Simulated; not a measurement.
**C4H6F4: a spread of methods and bases**

How do the results and run time of C4H6F4 respond when the settings are drawn wide?

Program: an electronic-structure code, Gaussian basis. Level of theory: the settings change from run to run. These are calculated values, not measurements.

**1. The geometry**

The geometry comes from an earlier relaxation with PBE0-D4 in a triple-zeta def2 set; it is a stationary point, not always the lowest conformer.

SMILES `CC(F)(F)CC(F)F`, 14 atoms, charge 0, spin multiplicity 1.

Atoms are counted from 1 here; the program's logs count them from 0.

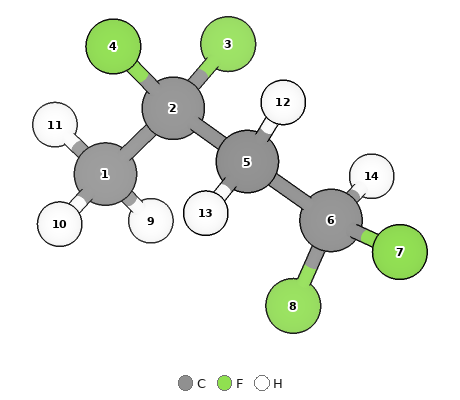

The geometry (carbon grey, fluorine green, hydrogen white); atoms are numbered from 1 in the order of the file.

**2. B3LYP/def2-SVPD**

Options: multiplicity 3, D4 dispersion, high accuracy.

in.yaml reads:

```yaml
crystal:
  periodic: [false, false, false]
  atoms:
    - {symbol: C, position_ang: [-0.795700, -1.319256, 0.715685]}
    - {symbol: C, position_ang: [-0.777440, -0.377573, -0.454098]}
    - {symbol: F, position_ang: [-0.228975, -1.018795, -1.535080]}
    - {symbol: F, position_ang: [-2.066409, -0.089817, -0.805884]}
    - {symbol: C, position_ang: [-0.061012, 0.947259, -0.279613]}
    - {symbol: C, position_ang: [1.430777, 0.839326, -0.104642]}
    - {symbol: F, position_ang: [1.973221, 2.082072, -0.149631]}
    - {symbol: F, position_ang: [1.741481, 0.315919, 1.112817]}
    - {symbol: H, position_ang: [0.216048, -1.621584, 0.979943]}
    - {symbol: H, position_ang: [-1.254439, -0.833358, 1.576868]}
    - {symbol: H, position_ang: [-1.380808, -2.198228, 0.444577]}
    - {symbol: H, position_ang: [-0.250159, 1.535351, -1.180016]}
    - {symbol: H, position_ang: [-0.478518, 1.483568, 0.574822]}
    - {symbol: H, position_ang: [1.918834, 0.225914, -0.867047]}
basis:
  gaussian: {orbitals: def2-SVPD}
magnetization: {spin_polarized: true, initial_magnetization: 2}
hamiltonian: {xc: {name: B3LYP}, dispersion: d4}
accuracy: high
```

Command:

```sh
$ dft run in.yaml --threads 2 --pin off --events-out ev --progress --plain --max-ram 32768MiB --backend cpu
```

Log:

```text
Functional definition: B3LYP
  name "B3LYP"
  cite "Stephens, Devlin, Chabalowski & Frisch, J. Phys. Chem. 98, 11623 (1994) doi:10.1021/j100096a001"
  cite "Becke, Phys. Rev. A 38, 3098 (1988) doi:10.1103/PhysRevA.38.3098"
  cite "Lee, Yang & Parr, Phys. Rev. B 37, 785 (1988) doi:10.1103/PhysRevB.37.785"
  cite "Vosko, Wilk & Nusair, Can. J. Phys. 58, 1200 (1980) doi:10.1139/p80-159"
  parameter a0 = 0.2
  parameter ax = 0.72
  parameter ac = 0.81
  exchange = (1 - a0 - ax)*slater_x + ax*b88_x + a0*exact_x
  correlation = (1 - ac)*vwn_rpa_c + ac*lyp_c
4512 factors; integrals over basis functions are off by at most 3.4e-9 eV
mean field evaluation 1: about -15085.9956 eV, gradient 4.1e1 eV
mean field evaluation 2: about -15074.4561 eV, gradient 6.1e1 eV
mean field evaluation 4: about -15093.0010 eV, gradient 1.4e1 eV
mean field evaluation 8: about -15094.0811 eV, gradient 6.2e-1 eV
mean field evaluation 16: about -15094.3172 eV, gradient 6.8e-2 eV
mean field evaluation 32: about -15094.3174 eV, gradient 4.1e-5 eV
mean field evaluation 64: about -15094.3090 eV, gradient 1.2e0 eV
mean field -15094.31739501 eV, -554.7059329709 hartree, gradient 7.9e-8 eV, S^2 2.002557; 10 other end points of the search recorded, 0 dependent functions left out
reference -15094.31743590 eV, -554.7059344733 hartree; 34, 32 occupied and 186, 188 virtual orbitals, 4512 factors
Total energy: -15094.74917441 eV, -554.7218005710 hartree
```

Wall time 91 s (2 threads of AMD EPYC 7R13, shared host); peak memory 2.1 GiB.

⟨S²⟩ 2.003.

**3. B97M-V/def2-TZVPP**

This run has multiplicity 3, restricted open-shell orbitals.

in.yaml, as its differences from that of step 2:

```diff
@@ -18,5 +18,5 @@
 basis:
-  gaussian: {orbitals: def2-SVPD}
-magnetization: {spin_polarized: true, initial_magnetization: 2}
-hamiltonian: {xc: {name: B3LYP}, dispersion: d4}
-accuracy: high
+  gaussian: {orbitals: def2-TZVPP}
+magnetization: {spin_polarized: false, initial_magnetization: 2}
+hamiltonian: {xc: {name: B97M-V}}
+output: {forces: true}
```

Command:

```sh
$ dft run in.yaml --threads 2 --pin off --events-out ev --progress --plain --max-ram 32768MiB --backend cuda --devices 0, --max-vram 18GiB
```

Log:

```text
Functional definition: B97M-V
  name "B97M-V"
  cite "Mardirossian & Head-Gordon, J. Chem. Phys. 142, 074111 (2015) doi:10.1063/1.4907719"
  cite "Becke, J. Chem. Phys. 107, 8554 (1997) doi:10.1063/1.475007"
  cite "Vydrov & Van Voorhis, J. Chem. Phys. 133, 244103 (2010) doi:10.1063/1.3521275"
  # Of w^i u^j: cxij and so on, Table III.
  parameter cx00 = 1.000
  parameter cx01 = 1.308
  parameter cx02 = 1.901
  parameter cx10 = 0.416
  parameter cx11 = 3.070
  parameter css00 = 1.000
  parameter css02 = -1.855
  parameter css10 = -5.668
  parameter css32 = -20.497
  parameter css42 = -20.364
  parameter cos00 = 1.000
  parameter cos01 = 1.573
  parameter cos03 = -6.298
  parameter cos10 = 2.535
  parameter cos32 = -6.427
  parameter b = 6.0
  parameter c = 0.01
  gx(w, u) = cx00 + cx01*u + cx02*u^2 + (cx10 + cx11*u)*w
  gss(w, u) = css00 + css02*u^2 + css10*w + (css32*w^3 + css42*w^4)*u^2
  gos(w, u) = cos00 + cos01*u + cos03*u^3 + cos10*w + cos32*w^3*u^2
  exchange = spin_sum(e_x_unif_s*gx(b97_w, b97_u_x))
  correlation = spin_sum(e_c_pw_mod_same_spin*gss(b97_w, b97_u_same))
      + integral(e_c_pw_mod_opposite_spin*gos(b97_w_opposite, b97_u_opposite)) + vv10(b, c)
1698 factors; their error is unknown
mean field evaluation 1: about -15096.6932 eV, gradient 6.5e1 eV
mean field evaluation 2: about -15076.5325 eV, gradient 1.0e2 eV
mean field evaluation 4: about -15102.8984 eV, gradient 3.6e1 eV
mean field evaluation 8: about -15107.5537 eV, gradient 2.9e0 eV
mean field evaluation 16: about -15107.5855 eV, gradient 1.5e-1 eV
mean field evaluation 32: about -15107.5385 eV, gradient 3.1e-3 eV
mean field evaluation 64: about -15105.1595 eV, gradient 1.6e1 eV
mean field evaluation 96: about -15105.4925 eV, gradient 5.1e0 eV
mean field evaluation 128: about -15107.3419 eV, gradient 2.6e0 eV
mean field evaluation 160: about -15106.5807 eV, gradient 5.8e0 eV
mean field -15107.53847340 eV, -555.1917986399 hartree, gradient 2.5e-5 eV, S^2 2.000000; 12 other end points of the search recorded, 0 dependent functions left out
the calculation of the forces begins
reference -15107.53853769 eV, -555.1918010028 hartree; 34, 32 occupied and 298, 300 virtual orbitals, 1698 factors
Total energy: -15107.53853769 eV, -555.1918010028 hartree
Atom 0 at    -0.795700    -1.319256     0.715685 Å, force     0.593918    -0.540749     1.072456 eV/Å
Atom 1 at    -0.777440    -0.377573    -0.454098 Å, force     0.253886    -1.093048    -1.046923 eV/Å
Atom 2 at    -0.228975    -1.018795    -1.535080 Å, force    -0.385831     0.076795    -0.293988 eV/Å
Atom 3 at    -2.066409    -0.089817    -0.805884 Å, force     0.320513     0.251071    -0.115370 eV/Å
Atom 4 at    -0.061012     0.947259    -0.279613 Å, force    -0.147982     0.416370     0.380741 eV/Å
Atom 5 at     1.430777     0.839326    -0.104642 Å, force     0.587329    -1.177518     0.932720 eV/Å
Atom 6 at     1.973221     2.082072    -0.149631 Å, force    -0.168877     0.620854     0.333731 eV/Å
Atom 7 at     1.741481     0.315919     1.112817 Å, force     0.244871     0.402048    -0.434221 eV/Å
Atom 8 at     0.216048    -1.621584     0.979943 Å, force    -0.281685     0.189047    -0.213823 eV/Å
Atom 9 at    -1.254439    -0.833358     1.576868 Å, force    -0.228630     0.517590     0.452720 eV/Å
Atom 10 at    -1.380808    -2.198228     0.444577 Å, force    -0.137563     0.056784    -0.406045 eV/Å
Atom 11 at    -0.250159     1.535351    -1.180016 Å, force    -0.383069     0.219236    -0.944643 eV/Å
Atom 12 at    -0.478518     1.483568     0.574822 Å, force    -0.062382     0.228934     0.578942 eV/Å
Atom 13 at     1.918834     0.225914    -0.867047 Å, force    -0.204498    -0.167415    -0.296296 eV/Å
Dipole moment:     0.170590    -0.095928    -0.095240 e Å
```

Wall time 56 s (1 × H100 (card shared with other runs) with 2 threads of AMD EPYC 7R13, shared host); peak host memory 1.2 GiB.

Largest force 1.613 eV/Å, dipole 1.05 D.

**4. r2SCANh/aug-pcseg-2**

in.yaml, as its differences from that of step 3:

```diff
@@ -18,5 +18,3 @@
 basis:
-  gaussian: {orbitals: def2-TZVPP}
-magnetization: {spin_polarized: false, initial_magnetization: 2}
-hamiltonian: {xc: {name: B97M-V}}
-output: {forces: true}
+  gaussian: {orbitals: aug-pcseg-2}
+hamiltonian: {xc: {name: r2SCANh}}
```

Same command.

Log (excerpt; [...] marks lines left out):

```text
Functional definition: r2SCANh
  name "r2SCANh"
  cite "Bursch, Neugebauer, Ehlert & Grimme, J. Chem. Phys. 156, 134105 (2022) doi:10.1063/5.0086040"
  cite "Furness, Kaplan, Ning, Perdew & Sun, J. Phys. Chem. Lett. 11, 8208 (2020) doi:10.1021/acs.jpclett.0c02405"
  cite "Furness, Kaplan, Ning, Perdew & Sun, J. Phys. Chem. Lett. 11, 9248 (2020) doi:10.1021/acs.jpclett.0c03077"
  parent r2scan
[...]
1966 factors; their error is unknown
[...]
mean field -15112.56344092 eV, -555.3764627905 hartree, gradient 3.3e-5 eV, S^2 0.000000; 0 other end points of the search recorded, 0 dependent functions left out
reference -15112.56346345 eV, -555.3764636184 hartree; 33, 33 occupied and 473, 473 virtual orbitals, 1966 factors
Total energy: -15112.56346345 eV, -555.3764636184 hartree
```

Run time: 15 s. Hardware: 1 × H100 (card shared with other runs) with 2 threads of AMD EPYC 7R13, shared host; peak host memory 1.1 GiB.

**5. rPW86-PBE/def2-mTZVP**

in.yaml, as its differences from that of step 4:

```diff
@@ -18,3 +18,3 @@
 basis:
-  gaussian: {orbitals: aug-pcseg-2}
-hamiltonian: {xc: {name: r2SCANh}}
+  gaussian: {orbitals: def2-mTZVP}
+hamiltonian: {xc: {name: rPW86-PBE}}
```

Command:

```sh
$ dft run in.yaml --threads 2 --pin off --events-out ev --progress --plain --max-ram 32768MiB --backend cpu
```

Log:

```text
Functional definition: rPW86-PBE
  name "rPW86-PBE"
  cite "Murray, Lee & Langreth, J. Chem. Theory Comput. 5, 2754 (2009) doi:10.1021/ct900365q"
  cite "Perdew, Burke & Ernzerhof, Phys. Rev. Lett. 77, 3865 (1996) doi:10.1103/PhysRevLett.77.3865"
  parent pbe
  exchange = rpw86_x
  correlation = pbe_c
1572 factors; their error is unknown
mean field evaluation 1: about -15134.0900 eV, gradient 8.0e1 eV
mean field evaluation 2: about -15124.5421 eV, gradient 9.8e1 eV
mean field evaluation 4: about -15146.5787 eV, gradient 4.4e0 eV
mean field evaluation 8: about -15146.6112 eV, gradient 1.3e-1 eV
mean field evaluation 16: about -15146.5339 eV, gradient 1.2e-3 eV
mean field -15146.53385951 eV, -556.6248526476 hartree, gradient 7.3e-5 eV, S^2 0.000000; 0 other end points of the search recorded, 0 dependent functions left out
reference -15146.53396351 eV, -556.6248564696 hartree; 33, 33 occupied and 137, 137 virtual orbitals, 1572 factors
Total energy: -15146.53396351 eV, -556.6248564696 hartree
```

Wall time 6.5 s (2 threads of AMD EPYC 7R13, shared host); peak memory 0.32 GiB.

**6. rPW86-PBE/ANO-RCC-VTZP**

Options: D3(BJ) with three-body dispersion.

in.yaml, as its differences from that of step 5:

```diff
@@ -18,3 +18,4 @@
 basis:
-  gaussian: {orbitals: def2-mTZVP}
-hamiltonian: {xc: {name: rPW86-PBE}}
+  gaussian: {orbitals: ANO-RCC-VTZP}
+hamiltonian: {xc: {name: rPW86-PBE}, dispersion: d3bjatm}
+output: {forces: true}
```

Command:

```sh
$ dft run in.yaml --threads 2 --pin off --events-out ev --progress --plain --max-ram 32768MiB --backend cuda --devices 0, --max-vram 18GiB
```

Log (excerpt; [...] marks lines left out):

```text
Functional definition: rPW86-PBE
  name "rPW86-PBE"
  cite "Murray, Lee & Langreth, J. Chem. Theory Comput. 5, 2754 (2009) doi:10.1021/ct900365q"
  cite "Perdew, Burke & Ernzerhof, Phys. Rev. Lett. 77, 3865 (1996) doi:10.1103/PhysRevLett.77.3865"
  parent pbe
[...]
2058 factors; their error is unknown
[...]
mean field -15159.24254742 eV, -557.0918883140 hartree, gradient 5.9e-5 eV, S^2 0.000000; 0 other end points of the search recorded, 0 dependent functions left out
[...]
reference -15159.24272660 eV, -557.0918948989 hartree; 33, 33 occupied and 291, 291 virtual orbitals, 2058 factors
Total energy: -15159.52074232 eV, -557.1021117879 hartree
Relativity: scalar
Atom 0 at    -0.795700    -1.319256     0.715685 Å, force    -0.007318    -0.185937     0.238780 eV/Å
Atom 1 at    -0.777440    -0.377573    -0.454098 Å, force     0.386511     0.184109     0.803249 eV/Å
[...]
Atom 4 at    -0.061012     0.947259    -0.279613 Å, force    -0.134073     0.260835    -0.010369 eV/Å
Atom 5 at     1.430777     0.839326    -0.104642 Å, force    -0.359055    -0.480146    -0.788251 eV/Å
Atom 6 at     1.973221     2.082072    -0.149631 Å, force     0.511229     1.102076    -0.086483 eV/Å
Atom 7 at     1.741481     0.315919     1.112817 Å, force     0.286583    -0.502531     1.052124 eV/Å
Atom 8 at     0.216048    -1.621584     0.979943 Å, force     0.073460    -0.040773     0.042569 eV/Å
Atom 9 at    -1.254439    -0.833358     1.576868 Å, force    -0.030503     0.021714     0.087733 eV/Å
Atom 10 at    -1.380808    -2.198228     0.444577 Å, force    -0.041099    -0.080567    -0.001269 eV/Å
Atom 11 at    -0.250159     1.535351    -1.180016 Å, force    -0.025322     0.059910    -0.069386 eV/Å
Atom 12 at    -0.478518     1.483568     0.574822 Å, force    -0.033203     0.055527     0.069284 eV/Å
Atom 13 at     1.918834     0.225914    -0.867047 Å, force     0.053449    -0.067247    -0.080058 eV/Å
Dipole moment:    -0.072932    -0.093889     0.134009 e Å
```

It took 14 s on 1 × H100 (card shared with other runs) with 2 threads of AMD EPYC 7R13, shared host; peak host memory 1.1 GiB.

Largest force 1.249 eV/Å, dipole 0.86 D.

(Continued in part 2 of 2.)
